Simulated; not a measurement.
# Charge state −1 of Ga_In in In2O3 (R-3c), part 2 of 2

How does the lattice of In2O3 (R-3c) respond to Ga_In at charge −1, and which states lie at the filling edge? The model is a cell of 80 host atoms with 1 In taken out and 1 Ga put in.

Plane-wave PAW DFT, r2SCAN; relaxation and single points of a defect supercell at fixed charge in a uniform background.

So far: The starting structure; Geometry, r2SCAN.

In doubt: warnings of the run leave room for a lower electronic state (step 2), so energies may not be the lowest and differences between runs may mislead.

## Step 2: Geometry, r2SCAN (continued)

Level of this step: plane-wave PAW DFT, r2SCAN; relaxation of all atoms of a defect supercell at fixed charge in a uniform background; PAW set soft_1.

Step by step:

| step | energy less that of the first step (eV) | largest force component (eV/Å) |
| --- | --- | --- |
| 1 | 0.0000 | 1.5705 |
| 2 | -1.4358 | 0.6248 |
| 3 | -1.7843 | 0.1519 |
| 4 | -1.7935 | 0.0454 |
| 5 | -1.7948 | 0.0045 |

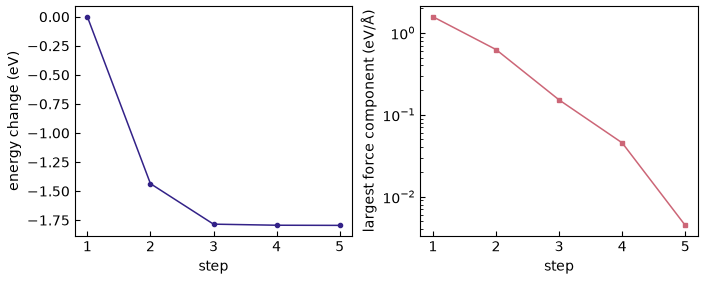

Energy and largest force along the relaxation.

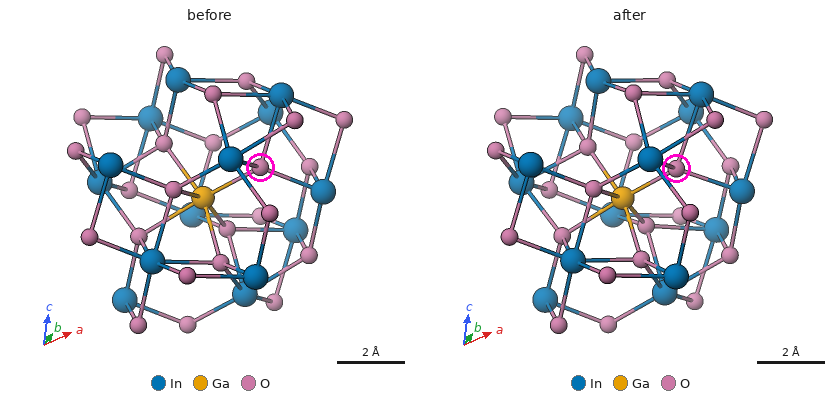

Before and after: the atoms that start within 5 Å of the centre. O50, which moves most, is ringed if it is among them.

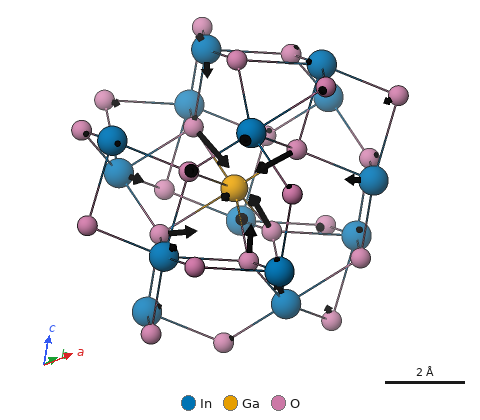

Displacements in the relaxation from the typed sites near the centre, exaggerated, the mean shift taken out; the longest in the cell stands for 0.17 Å.

The atoms that moved most (Å, from the sites as typed, ahead of the random displacement, the mean shift of all atoms taken out):

| atom | dx | dy | dz | length |
| --- | --- | --- | --- | --- |
| O50 | -0.162 | 0.011 | -0.045 | 0.169 |
| O28 | 0.071 | -0.146 | -0.045 | 0.169 |
| O19 | 0.091 | 0.135 | -0.045 | 0.169 |
| O27 | 0.056 | 0.047 | 0.065 | 0.098 |
| O16 | -0.069 | 0.025 | 0.065 | 0.098 |
| O45 | 0.013 | -0.072 | 0.065 | 0.098 |
| In41 | -0.035 | -0.031 | -0.030 | 0.056 |
| In21 | 0.045 | -0.015 | -0.030 | 0.056 |

The largest force component ends at 0.0045 eV/Å, within the tolerance of 0.02 eV/Å. The energy fell by 1.79 eV, counted from the randomly displaced start.

Neighbours of Ga2 at the end:

| atom | distance (Å) |
| --- | --- |
| O50 | 1.979 |
| O28 | 1.979 |
| O19 | 1.979 |
| O27 | 2.149 |
| O16 | 2.149 |
| O45 | 2.149 |
| In1 | 3.052 |
| In34 | 3.193 |
| In54 | 3.193 |
| In64 | 3.193 |

## Step 3: Single point

The relaxed structure is kept and the sampling changed to a 2×2×2 shifted mesh. This run also reports how far each state near the gap is spread, and the spin density at the nuclei.

The sampling is now a 2×2×2 shifted mesh.

Input file qm1_M1.point/input.yaml:

```yaml
crystal:
  checkpoint: "../qm1_M1.relax.run"
  host: checkpoint
total_charge: -1
basis:
  ecutwfc: 500
  xc_grid: 2
hamiltonian:
  xc: r2scan
  pseudopotentials: { kind: paw, paw: { folder: soft_1 } }
kpoints:
  mp_grid: { grid: [2, 2, 2], shift: [0.5, 0.5, 0.5] }
magnetization:
  spin_polarized: true
  initial_magnetization: 1
  spin_locking: { lock_magnetization: hard }
scf:
  occupations: { method: fermi_dirac, width: 0.01 }
  max_iter: 80
output:
  forces: true
  eigenvalues: true
  charged_corrections:
    epsilon: [5.22, 5.22, 4.98]
    static_epsilon: [12.14, 12.14, 15.15]
    defect_position: [0.428533, 0.428533, 0.428533]
  eigenstates: { localisation: true }
  populations: true
  efg: {}
  band_densities: [{ bands: [v1, v1] }, { bands: [c1, c1] }]
  write_density: true
  write_potential: true
  volumetric_format: npy
checkpoint:
  read: "../qm1_M1.relax.run"
  write: "../qm1_M1.point.run"
  compress: false
  write_wavefunctions: false
  write_every: 100000
```

Command:

```console
dft run input.yaml --threads 8 --pin off --max-ram 15073MiB --backend cpu --events-out ev --progress --plain --runs-dir out
```

Numbers of over 12 decimals in the logs are rounded to 6 here.

What it wrote:

```text
[...]
crystal.checkpoint: the structure is that of <dir>, a `relax` run, at its step 5: its result, under r2scan at a charge of -1 e; 80 atoms read, 0 with a starting moment; crystal.structure_sha256 for this input is
In: output.efg is read without spin–orbit coupling, which moves field gradients at and beside such atoms by some per cent and up to a factor of two; PAW files take it under magnetization.noncollinear and magnetization.spin_orbit
[...]
Crystal: 80 atoms, lattice volume = 1020.616 Å³
Basis set: ecut = 500 eV, 25859 PW (Γ), exchange–correlation on 180×180×180 points (8 copies of the dense FFT grid, shifted against one another)
Bands: 433, of which v1, the nominal top of the filled ones, is band 353 counted from 1 (352 counted from 0)
Symmetry: 1 space group operations
[...]
k-points: 4 of 8 (time reversal used)
[...]
Stability of the state it starts from, as read at its close in the collinear treatment: not read, because the mixer in use, unlike msr1, does not test its closes by its own steps (another_mixer); its run was given moments
Starting moments: Σ|m| = 1 μB on 80 of 80 sites; this step starts from the density that it was given
[...]
SCF iter   8: F=-205060.733323 eV  HF=-205060.733323 eV  |F-HF|=1.31e-8  |Δ(HF+E_count)|=   1.41e-7  Δρ=6.97e-7 (↑6.97e-7 ↓5.64e-7)  dr2=1.28e-8  dr2_τ=1.52e-10  dr2_m=4.10e-10  M=1.000 μB ∫|m|=1.056 μB  ethr=1.42e-11  ⟨swp⟩=8.5  Hψ=18694  notcnv=0
SCF 1 converged in 8 iterations: F = -205060.733323 eV  dr2 = 1.28e-8
[...]
this state was not tested for a lower state beside it, because the mixer in use, unlike msr1, does not test its closes by its own steps (another_mixer; see scf.mixing.algorithm and scf.lower_state_search)
SCF converged after 8 iterations
Magnetization: 1.0000 μB (353.0000 up, 352.0000 down)
Absolute magnetization: 1.0284 μB (∫|ρ↑−ρ↓|, with the PAW one-centre terms)
[...]
Per-site moments (μB) at R_I (Å): [(0.0034292, 0.881664), (0.00402059, 0.816389), (0.00373484, 0.879949), [... 77 left out ...]
Free energy (F): -205060.733323 eV
[...]
Internal energy: -205060.733323 eV  (E = F + TS)
E sigma→0 (E₀):  -205060.733323 eV
Fermi energy:    11.086998 (↑ 11.865133, ↓ 9.491230) eV
[...]
--- Forces (eV/Å), atoms counted from 1 ---
  atom   1  In     0.00048945    -0.00031128    -0.00797056
  atom   2  Ga    -0.00043769    -0.00009405    -0.00260542
  [... 13 atoms left out ...]
  atom  16  O     -0.01056723     0.02074715     0.00225748
  [... 2 atoms left out ...]
  atom  19  O     -0.01146390     0.00762728     0.00396484
  [... 7 atoms left out ...]
  atom  27  O      0.02327515    -0.00085185     0.00264089
  atom  28  O      0.01193724     0.00656576     0.00420157
  [... 16 atoms left out ...]
  atom  45  O     -0.01276509    -0.01896460     0.00268339
  [... 4 atoms left out ...]
  atom  50  O      0.00013662    -0.01336819     0.00513791
  [... 3 atoms left out ...]
  atom  54  In     0.00325272    -0.00019151    -0.00367315
  [... 9 atoms left out ...]
  atom  64  In    -0.00094745     0.00241693    -0.00322677
  [... 16 atoms left out ...]
  max |Σ_I F_I| component: 2.45e-4 eV/Å
--- PAW observables at the nuclei: V_zz in 10²¹ V/m², potentials from the cell's mean, atoms counted from 1 ---
  atom   1  In V_zz =    +2.721898   η = 0.0019   by run symmetry: allowed
            electrostatic potential = -7942.247279 V   contact ρ = 1198058.281392 e/Å³   contact ρ_s (e/Å³): all electrons +2.299649, valence +2.235705
  atom   2  Ga V_zz =    +2.781827   η = 0.0013   by run symmetry: allowed
[...]
atom  16  O  V_zz =    -4.321093   η = 0.3780   by run symmetry: allowed
[...]
atom  19  O  V_zz =    -5.213956   η = 0.8560   by run symmetry: allowed
[...]
atom  27  O  V_zz =    -4.320696   η = 0.3781   by run symmetry: allowed
[...]
atom  28  O  V_zz =    -5.213529   η = 0.8561   by run symmetry: allowed
[...]
atom  45  O  V_zz =    -4.320700   η = 0.3779   by run symmetry: allowed
[...]
atom  50  O  V_zz =    -5.213522   η = 0.8561   by run symmetry: allowed
[...]
atom  54  In V_zz =    +5.359245   η = 0.4017   by run symmetry: allowed
[...]
atom  64  In V_zz =    +5.360092   η = 0.4017   by run symmetry: allowed
[...]
F Makov-Payne    = n/a  (the rows are of the electrons' constant alone; dft place-levels tells what screens the charge)
[...]
--- Band table (eV; the first three rows and the last of 8) ---
[...]
[... further k-points left out ...]
--- Löwdin populations: 80 sites ---
  site symbol       q [e]    m [muB]
     0     In     11.7588     0.0163
     1     Ga     11.9343     0.0127
  [... 13 atoms left out ...]
    15      O      6.7716     0.0091
  [... 2 atoms left out ...]
    18      O      6.7668     0.0093
  [... 7 atoms left out ...]
    26      O      6.7716     0.0091
    27      O      6.7668     0.0093
  [... 16 atoms left out ...]
    44      O      6.7716     0.0091
  [... 4 atoms left out ...]
    49      O      6.7668     0.0093
  [... 3 atoms left out ...]
    53     In     11.7614     0.0166
  [... 9 atoms left out ...]
    63     In     11.7614     0.0166
  [... 16 atoms left out ...]
  spilling = 0.003655 (of n_electrons = 705.000000)
--- Band densities, each state counted as filled ---
  window                                       electrons  max residual (eV)  cut levels
  bands: [v1, v1]                    1.000000 + 1.000000             1.6e-4           0
  bands: [c1, c1]                    1.000000 + 1.000000             1.7e-4           0
```

Run time: 5.4 min. Hardware: 8 threads of Arm Neoverse V1, shared host; peak memory 11 GiB.

Under r2SCAN at a 2×2×2 shifted mesh the largest force component on this structure is 0.02 eV/Å.

States next to the filling edge at the first k-point, on the run's own zero (eigenstates.tsv). The participation number counts the atoms that a state is spread over, of 80; bands count from 0.

| spin | band | energy (eV) | occupation | participation | largest share on | share |
| --- | --- | --- | --- | --- | --- | --- |
| down | 346 | 8.302 | 1.00 | 43.1 | O35 | 0.05 |
| down | 347 | 8.318 | 1.00 | 48.1 | O9 | 0.04 |
| down | 348 | 8.326 | 1.00 | 44.3 | O15 | 0.04 |
| down | 349 | 8.351 | 1.00 | 52.1 | O27 | 0.03 |
| down | 350 | 8.354 | 1.00 | 37.5 | O28 | 0.05 |
| down | 351 | 8.358 | 1.00 | 37.4 | O45 | 0.04 |
| down | 352 | 10.597 | 0.00 | 79.6 | In71 | 0.01 |
| down | 353 | 12.427 | 0.00 | 79.6 | In71 | 0.01 |
| down | 354 | 13.684 | 0.00 | 73.1 | O37 | 0.02 |
| down | 355 | 13.715 | 0.00 | 73.7 | O39 | 0.02 |
| down | 356 | 13.735 | 0.00 | 54.2 | In71 | 0.06 |
| up | 347 | 8.299 | 1.00 | 48.0 | O9 | 0.04 |
| up | 348 | 8.308 | 1.00 | 44.4 | O27 | 0.04 |
| up | 349 | 8.333 | 1.00 | 52.2 | O27 | 0.03 |
| up | 350 | 8.336 | 1.00 | 37.0 | O28 | 0.05 |
| up | 351 | 8.340 | 1.00 | 37.3 | O45 | 0.04 |
| up | 352 | 10.561 | 1.00 | 79.6 | In71 | 0.01 |
| up | 353 | 12.393 | 0.00 | 79.6 | In71 | 0.01 |
| up | 354 | 13.648 | 0.00 | 73.1 | O37 | 0.02 |
| up | 355 | 13.679 | 0.00 | 73.7 | O39 | 0.02 |
| up | 356 | 13.699 | 0.00 | 53.9 | In71 | 0.06 |
| up | 357 | 13.865 | 0.00 | 70.3 | O37 | 0.02 |

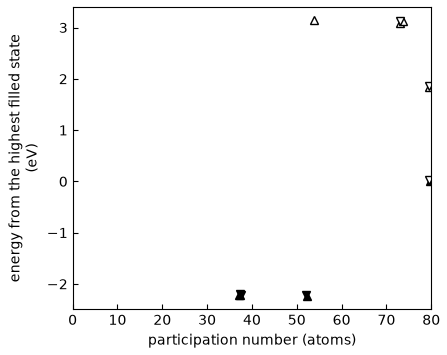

States next to the filling edge at the first k-point: energy against spread. Filled marks are occupied, open marks empty; triangles up and down are the spins.

Valence electrons by atom (Löwdin), nearest atoms first, with the excess over far atoms of the same element, which can also hold differences between inequivalent host sites (the log counts sites from 0):

| atom | distance from the centre (Å) | electrons | excess |
| --- | --- | --- | --- |
| Ga2 | 0.04 | 11.934 | - |
| O50 | 1.96 | 6.767 | -0.024 |
| O28 | 1.96 | 6.767 | -0.024 |
| O19 | 1.96 | 6.767 | -0.024 |
| O45 | 2.17 | 6.772 | -0.019 |
| O16 | 2.17 | 6.772 | -0.019 |
| O27 | 2.18 | 6.772 | -0.019 |
| In1 | 3.09 | 11.759 | -0.007 |

The atoms' spheres hold 0.52 of the 1 μB, none over 0.01 μB.

Contact couplings A = (2/3) μ0 ge μB gN μN ρs / (2S h), for each element's most abundant magnetic isotope:

| atom | isotope | distance from the centre (Å) | contact spin density (e/Å³) | A (MHz) |
| --- | --- | --- | --- | --- |
| In71 | 115In | 6.59 | 2.99 | 436.0 |
| In53 | 115In | 3.99 | 2.66 | 388.6 |
| In63 | 115In | 3.99 | 2.66 | 388.6 |
| In14 | 115In | 6.40 | 2.66 | 388.5 |
| In44 | 115In | 6.39 | 2.66 | 388.5 |
| In33 | 115In | 3.99 | 2.66 | 388.5 |
| In24 | 115In | 6.40 | 2.66 | 388.4 |
| In4 | 115In | 6.40 | 2.64 | 385.1 |
| In73 | 115In | 6.80 | 2.62 | 382.4 |
| In21 | 115In | 3.57 | 2.61 | 380.8 |

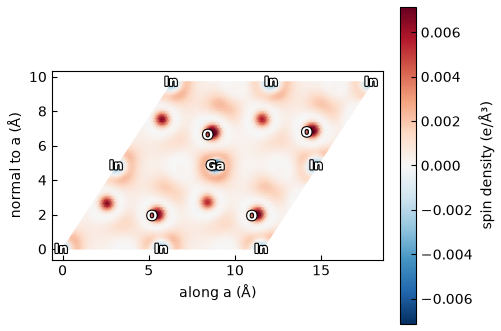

Spin density in the ac plane at fractional y = 0.429, through the centre, with atoms of Ga and O and In within 0.45 Å of it.

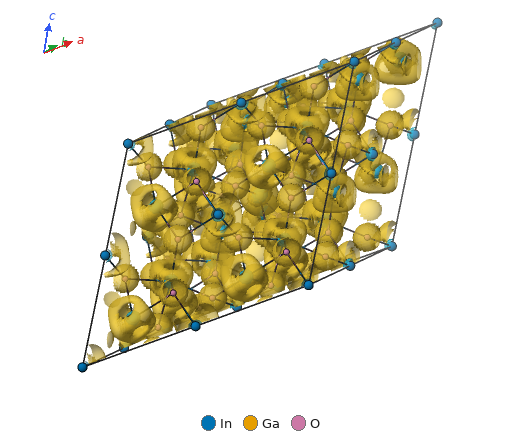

Surfaces of spin density = ±0.0016 e/Å³, which hold about 50 % of the integral of its size. The two colours are the two signs. Bonds to atoms that aren't drawn are left out.

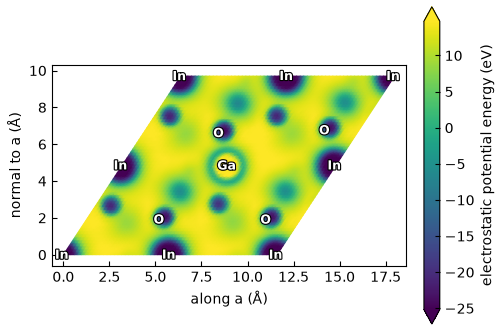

Electrostatic potential energy in the ac plane at fractional y = 0.429, through the centre, with atoms of Ga and O and In within 0.45 Å of it. With pseudopotentials it is smooth inside the atoms' cores, unlike the true potential.

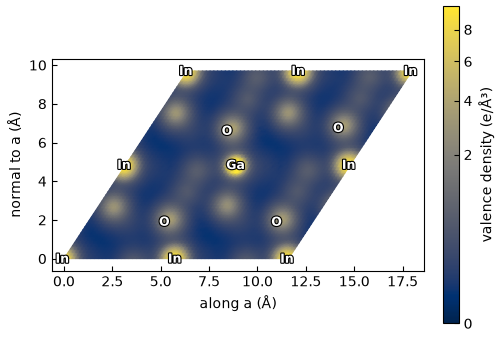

Valence density in the ac plane at fractional y = 0.429, through the centre, with atoms of Ga and O and In within 0.45 Å of it. It is the smooth field of the valence electrons, not physical close to the nuclei. The colour scale is stretched toward low values.

From the caveats of place-levels on the r2SCAN run of this state at a 2×2×2 shifted mesh, each cut to its opening words:

- charge −1 (1 μB): it parts from the run at its places by a charge that spreads by about 4.2 Å along one vector (1.6 Å or more is wide), by its potential at epsilon [5.22, 5.22, [...]
- charge −1 (1 μB): a band-filling correction moves a carrier to the host's band edge, which changes its energy by -1.257 eV
- charge −1 (1 μB): its moments are held at its close (magnetization.spin_locking), by a field of 0.490 eV a Bohr magneton, and its energy and levels are of the state that this [...]
- charge −1 (1 μB): flagged: stability check not made

## Step 4: What came out

| Property | Result |
| --- | --- |
| charge | −1 |
| total moment | 1.00 μB, locked in the input |
| energy gained in the first finished relaxation of this state as set up | 1.79 eV, from the randomly displaced start |
| largest displacement from the ideal sites | 0.17 Å |
| neighbours of Ga2 | O 1.98, O 1.98, O 1.98, O 2.15, O 2.15, O 2.15 Å |
| move of Ga2 off its site | 0.04 Å |
| states at the filling edge | highest filled above lowest empty |

**Reading.** At charge −1 the cell relaxes by 1.79 eV from its start (a figure that depends in part on that start) in its first finished relaxation; after the last one (r2SCAN) atoms stand up to 0.17 Å from the ideal sites. place-levels (r2SCAN) holds charge −1 at 1 μB, and puts (0/−1) at 1.81 eV (with band filling) above the valence top, with a gap of 1.80 eV. The energy fell by 1.795 eV from the randomly displaced start; against the sites as typed, O50 ends farthest off, by 0.17 Å, once the mean shift is taken out. Against a neutral run at the same places, place-levels reads the difference in charge as wide (4.21 Å where it is widest against the cell, wide from 1.57 Å); the carrier so read can be that of either run. Under r2SCAN at a 2×2×2 shifted mesh, the highest filled level lies above the lowest empty one, over k-points or spin channels, under a smearing of 0.01 eV. Under r2SCAN at a 2×2×2 shifted mesh, the place-levels run that reads this state adds a band-filling term of -1.26 eV, which it does where it finds carriers beyond a band edge of the host. Under r2SCAN the spin or a carrier reads as spread out; as far as it is, those hyperfine couplings shrink as the cell grows and aren't those of a centre alone. Limits: r2SCAN makes the gap too small and tends to spread out bound carriers; spin–orbit coupling, which can matter with heavy atoms, is left out.

[Logs are printed without paths, hosts, clocks, repeated set-up lines and the standing remarks that a program may print on its own settings, such as how far it seeks lower states.]

[Hosts, paths, dates, database ids (printed as entryN), source tags and the programs' standing remarks are cut or masked in the printed files.]

[A defect's name tells the site on which it was built; relaxed atoms can leave that site.]

[For some hosts the program warned that the k-mesh of the response run may be too coarse for force constants and the static dielectric constant; such warnings are not shown here.]
